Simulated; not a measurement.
# SnO₂: how the Seebeck coefficient falls with doping

Cassiterite (SnO₂), tetragonal, space group P4₂/mnm (No. 136), with a = 4.738 Å and c = 3.187 Å. The bands were computed in the unnamed code with LDA and spin–orbit coupling on 8 × 8 × 12 k-points. The Boltzmann equation is solved for rigid bands with a constant relaxation time τ. The cell is the measured one.

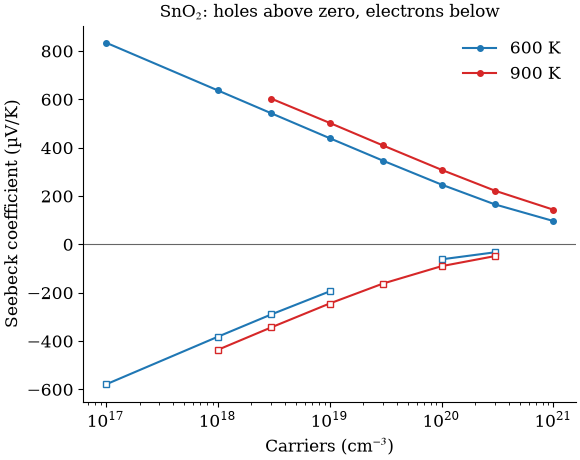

With 10²⁰ carriers per cm³ at 600 K, holes give 247 µV/K and electrons −62 µV/K. The larger value goes with the band edge that holds more states: the density-of-states masses at 300 K are 1.5 m_e for holes and 0.21 m_e for electrons, all valleys counted. Between 10¹⁸ and 10¹⁹ cm⁻³ |S| of holes falls by 198 µV/K, close to (k_B/e) ln 10 = 198 µV/K, the step per tenfold doping when carriers are few enough for Boltzmann statistics. From 10²⁰ to 10²¹ cm⁻³ |S| of holes falls by only 151 µV/K; at the heavier doping the Fermi level lies 0.20 eV inside the band. At every doping shown |S| is larger at 900 K than at 600 K. Points that the mesh of k-points doesn't resolve are missing. Points at which carriers of both signs conduct are left out, since they hang on the gap, which LDA underestimates as a rule.

Wall times in the study that this comes from, which may hold more runs than are used here (unnamed code, SnO2, 6 atoms, cutoff 420 eV), all on 4 threads of Arm Neoverse V2, shared host:

| run | level | k-mesh | dense mesh | wall time |
| --- | --- | --- | --- | --- |
| SCF | LDA | 4×4×6 | – | 3.8 s |
| relaxation of atoms | LDA | 6×6×8 | – | 5.5 s |
| SCF | LDA, spin-orbit | 6×6×8 | – | 13 s |
| SCF, dense-mesh levels and bands, from a saved state | LDA, spin-orbit | 6×6×8 | 8×8×12 | 63 s |
| SCF and states at listed k-points, from a saved state | LDA, spin-orbit | 6×6×8 | – | 47 s |
